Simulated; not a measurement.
**Geometry relaxation, with input and output: CH₅N₂Si**

System: CH₅N₂Si, multiplicity 2.
Method: UKS PBE0-D4/def2-SVP.

The input holds or restrains some coordinates. Figures and captions count atoms from 1; the log counts them from 0 in places.

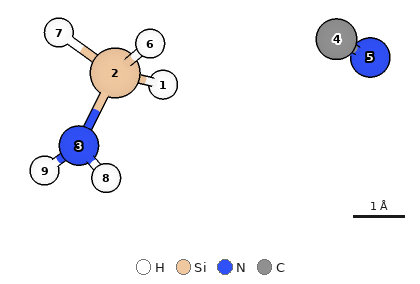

**Figure 1.** The starting structure (ball-and-stick view, seen at a tilt; atoms are numbered from 1 in the order of the input).

### The input
```yaml
crystal:
  periodic: [false, false, false]
  atoms:
    - {symbol: H, position_ang: [0.264800, -0.030400, -0.195500]}
    - {symbol: Si, position_ang: [0.589100, -1.312300, -0.839200]}
    - {symbol: N, position_ang: [-0.634800, -1.876400, -1.915700]}
    - {symbol: C, position_ang: [0.004700, 4.708200, 4.190600]}
    - {symbol: N, position_ang: [-0.424500, 5.676700, 4.612300]}
    - {symbol: H, position_ang: [1.779000, -1.159200, -1.671000]}
    - {symbol: H, position_ang: [0.708700, -2.357100, 0.173200]}
    - {symbol: H, position_ang: [-0.781900, -1.420200, -2.800500]}
    - {symbol: H, position_ang: [-1.505100, -2.229200, -1.554300]}
basis:
  gaussian: {orbitals: def2-SVP}
magnetization: {spin_polarized: true, initial_magnetization: 1}
hamiltonian: {xc: pbe0, dispersion: d4}
relax: {f_tol: 0.04, max_steps: 150, escape_saddle: false, constraints: [{distance: [0, 3]}, {distance: [0, 1]}]}
```

Command:
```bash
dft run in.yaml --threads 4 --pin off --events-out ev --progress --plain --max-ram 9574MiB
```

### The program's output
```
Functional definition: PBE0
  name "PBE0"
  cite "Adamo & Barone, J. Chem. Phys. 110, 6158 (1999) doi:10.1063/1.478522"
  cite "Perdew, Burke & Ernzerhof, Phys. Rev. Lett. 77, 3865 (1996) doi:10.1103/PhysRevLett.77.3865"
  parent pbe
  parameter a = 0.25
  parameter kappa = 0.804
  parameter beta = 0.06672455060314922
  exchange = (1 - a)*pbe_x(kappa = kappa, mu = beta*pi^2/3) + a*exact_x
  correlation = pbe_c(beta = beta)
925 factors; integrals over basis functions are off by at most 4.2e-4 eV
mean field evaluation 1: about -11946.4417 eV, gradient 3.8e1 eV
mean field evaluation 2: about -11652.6304 eV, gradient 1.0e2 eV
mean field evaluation 4: about -11955.9536 eV, gradient 2.1e1 eV
mean field evaluation 8: about -11958.1143 eV, gradient 1.2e0 eV
mean field evaluation 16: about -11958.1786 eV, gradient 3.7e-3 eV
mean field evaluation 32: about -11958.1361 eV, gradient 2.8e0 eV
mean field -11958.17862806 eV, -439.4549590367 hartree, gradient 3.7e-5 eV, S^2 0.763730; 5 other end points of the search recorded, 0 dependent functions left out
the calculation of the forces begins
reference -11958.17866227 eV, -439.4549602937 hartree; 20, 19 occupied and 65, 66 virtual orbitals, 925 factors
relax step   1: F+E_penalty+E_count = -11958.25444977 eV  Δ(F+E_penalty+E_count) = +0.000e0 eV  max|allowed force component| = 2.916e0 eV/Å  Δτ_max = 0.0000 Å  (82 SCF iters, accepted)
  distance H 0 - C 3 held at 6.462187 Å   reaction = +2.1234e0 eV/Å
  distance H 0 - Si 1 held at 1.470642 Å   reaction = +5.6856e-1 eV/Å
these checks for a lower state are left out or cut short: starts, cluster_reference, orbital_swaps, neighbouring_geometries, increment
925 factors; integrals over basis functions are off by at most 4.3e-4 eV
mean field -11958.27998637 eV, -439.4586838857 hartree, gradient 2.3e-5 eV, S^2 0.764772; 0 other end points of the search recorded, 0 dependent functions left out
the calculation of the forces begins
reference -11958.28002054 eV, -439.4586851416 hartree; 20, 19 occupied and 65, 66 virtual orbitals, 925 factors
relax step   2: F+E_penalty+E_count = -11958.35558472 eV  Δ(F+E_penalty+E_count) = -1.011e-1 eV  max|allowed force component| = 2.434e-1 eV/Å  Δτ_max = 0.0525 Å  (42 SCF iters, accepted)
  distance H 0 - C 3 held at 6.462187 Å   reaction = -1.4110e-1 eV/Å
  distance H 0 - Si 1 held at 1.470642 Å   reaction = -6.3347e-1 eV/Å
these checks for a lower state are left out or cut short: starts, cluster_reference, orbital_swaps, neighbouring_geometries, increment
925 factors; integrals over basis functions are off by at most 4.4e-4 eV
mean field -11958.28193466 eV, -439.4587554841 hartree, gradient 2.1e-5 eV, S^2 0.764686; 0 other end points of the search recorded, 0 dependent functions left out
the calculation of the forces begins
reference -11958.28196888 eV, -439.4587567416 hartree; 20, 19 occupied and 65, 66 virtual orbitals, 925 factors
relax step   3: F+E_penalty+E_count = -11958.35754814 eV  Δ(F+E_penalty+E_count) = -1.963e-3 eV  max|allowed force component| = 2.289e-2 eV/Å  Δτ_max = 0.0135 Å  (35 SCF iters, accepted)
  distance H 0 - C 3 held at 6.462187 Å   reaction = -1.3816e-2 eV/Å
  distance H 0 - Si 1 held at 1.470642 Å   reaction = -6.1238e-1 eV/Å
925 factors; integrals over basis functions are off by at most 4.4e-4 eV
mean field evaluation 64: about -11958.2815 eV, gradient 8.2e-2 eV
```

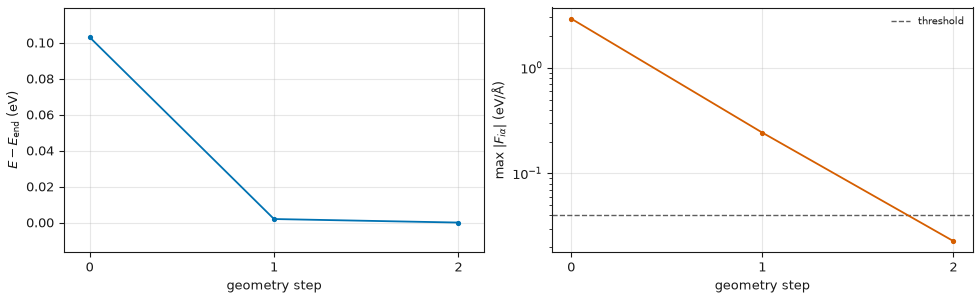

**Figure 2.** Progress of the restrained relaxation, step by step (the first geometry is step 0 here and step 1 in the log).

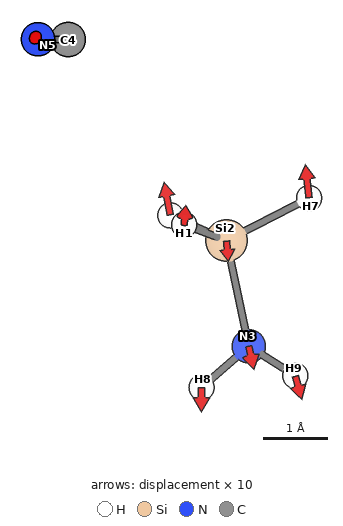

**Figure 3.** The starting structure with the displacements as red arrows, magnified 10 times (ball-and-stick view, seen at an oblique angle). The two geometries are laid on each other by the best rigid fit. The largest moves after the best rigid fit, 0.055 Å, are those of H6 and H7. By element the largest moves are H 0.055 Å, N 0.040 Å, Si 0.035 Å, C 0.006 Å. Among the contacts that change: Si2–H6 1.460 → 1.494 Å, C4–N5 1.140 → 1.167 Å, N3–H8 1.006 → 1.013 Å, Si2–N3 1.725 → 1.731 Å. Among the angles that change: H6–Si2–H7 113.8° → 110.2°, N3–Si2–H6 104.9° → 107.9°, H1–Si2–N3 113.7° → 116.7°. The energy falls by 0.103 eV in 2 geometry steps. The largest force component goes from 2.9 to 0.023 eV/Å. (Atoms are counted from 1 in the order of the input.)

```
mean field -11958.28193466 eV, -439.4587554841 hartree, gradient 2.1e-5 eV, S^2 0.764686; 4 other end points of the search recorded, 0 dependent functions left out
the calculation of the forces begins
reference -11958.28196888 eV, -439.4587567416 hartree; 20, 19 occupied and 65, 66 virtual orbitals, 925 factors
Total energy: -11958.35758236 eV, -439.4615354859 hartree
Atom 0 at     0.296258    -0.038418    -0.182628 Å, force    -0.107845     0.526233     0.279729 eV/Å
Atom 1 at     0.560870    -1.316957    -0.859463 Å, force     0.092385    -0.525372    -0.287952 eV/Å
Atom 2 at    -0.662409    -1.890739    -1.941733 Å, force     0.001511    -0.022891    -0.013895 eV/Å
Atom 3 at     0.011064     4.706703     4.194854 Å, force    -0.009185     0.020958     0.008537 eV/Å
Atom 4 at    -0.428138     5.698205     4.626845 Å, force     0.009364    -0.021908    -0.009433 eV/Å
Atom 5 at     1.822692    -1.146954    -1.641499 Å, force     0.008326     0.003931     0.000451 eV/Å
Atom 6 at     0.750247    -2.346900     0.206493 Å, force     0.003667    -0.001248     0.008420 eV/Å
Atom 7 at    -0.811013    -1.424831    -2.829260 Å, force     0.009205     0.019394    -0.007099 eV/Å
Atom 8 at    -1.539571    -2.240009    -1.573708 Å, force    -0.007429     0.000904     0.021242 eV/Å
Dipole moment:    -0.155130    -0.202823    -0.234281 e Å
```

### Trajectory as extended XYZ (Å, eV, eV/Å), 3 frames, from step=1 to step=3
```
9
Properties=species:S:1:pos:R:3:forces:R:3 step=1 energy=-11958.25445
H     0.2648   -0.0304   -0.1955    0.0961   0.5288   0.4017
Si    0.5891   -1.3123   -0.8392   -0.7855  -0.1944  -0.5895
N    -0.6348   -1.8764   -1.9157    0.0642  -0.1807  -0.0822
C     0.0047    4.7082    4.1906    1.2923  -2.9164  -1.2705
N    -0.4245    5.6767    4.6123   -1.2922   2.9155   1.2696
H     1.7790   -1.1592   -1.6710    0.6885   0.1379  -0.1574
H     0.7087   -2.3571    0.1732    0.2614  -0.3409   0.5812
H    -0.7819   -1.4202   -2.8005   -0.0357   0.1659  -0.2928
H    -1.5051   -2.2292   -1.5543   -0.2891  -0.1158   0.1398
9
Properties=species:S:1:pos:R:3:forces:R:3 step=2 energy=-11958.35558
H     0.3084   -0.0409   -0.1774   -0.1381   0.5350   0.2674
Si    0.5613   -1.3185   -0.8606   -0.0184  -0.4413  -0.2980
N    -0.6633   -1.8911   -1.9428    0.0703  -0.0152   0.0301
C     0.0096    4.7075    4.1955   -0.1073   0.2424   0.1050
N    -0.4304    5.7009    4.6283    0.1075  -0.2434  -0.1059
H     1.8170   -1.1444   -1.6382    0.1147  -0.0012  -0.0765
H     0.7479   -2.3403    0.2038    0.0212  -0.1075   0.0862
H    -0.8116   -1.4297   -2.8311    0.0100   0.0545  -0.0641
H    -1.5388   -2.2434   -1.5778   -0.0599  -0.0234   0.0557
9
Properties=species:S:1:pos:R:3:forces:R:3 step=3 energy=-11958.35755
H     0.2963   -0.0384   -0.1826   -0.1078   0.5262   0.2797
Si    0.5609   -1.3170   -0.8595    0.0924  -0.5254  -0.2880
N    -0.6624   -1.8907   -1.9417    0.0015  -0.0229  -0.0139
C     0.0111    4.7067    4.1949   -0.0092   0.0210   0.0085
N    -0.4281    5.6982    4.6268    0.0094  -0.0219  -0.0094
H     1.8227   -1.1470   -1.6415    0.0083   0.0039   0.0005
H     0.7502   -2.3469    0.2065    0.0037  -0.0012   0.0084
H    -0.8110   -1.4248   -2.8293    0.0092   0.0194  -0.0071
H    -1.5396   -2.2400   -1.5737   -0.0074   0.0009   0.0212
```

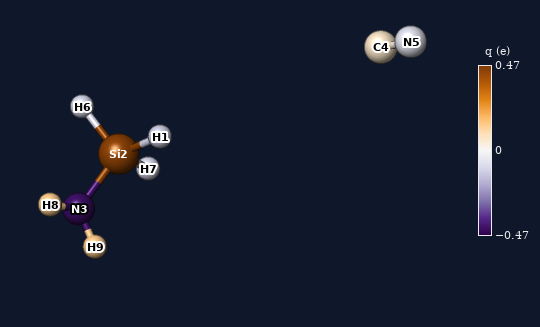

**Figure 4.** Mulliken charges, as the colour of each atom (ball-and-stick view, seen at a tilt; atoms are numbered from 1 in the order of the input). By element: H −0.11 to +0.14, Si +0.44, N −0.42 to −0.06 and C +0.06 e.

### Summary

| quantity | value |
| --- | --- |
| outcome | converged under the restraints of the input |
| total energy | −11958.3576 eV |
| mean-field energy | −11958.2820 eV |
| dispersion energy | −0.0756 eV |
| ⟨S²⟩ | 0.765 |
| SCF solution under orbital rotations | stable |
| largest force (length of the vector) at the end, held atoms and coordinates included | 0.606 eV/Å |
| dipole moment | 1.66 D |
| hardware | 4 threads of Arm Neoverse V1, 23 GiB of memory available, shared host |
| wall time | 8 s (CPU time 22 s) |
| peak memory | 0.2 GiB |
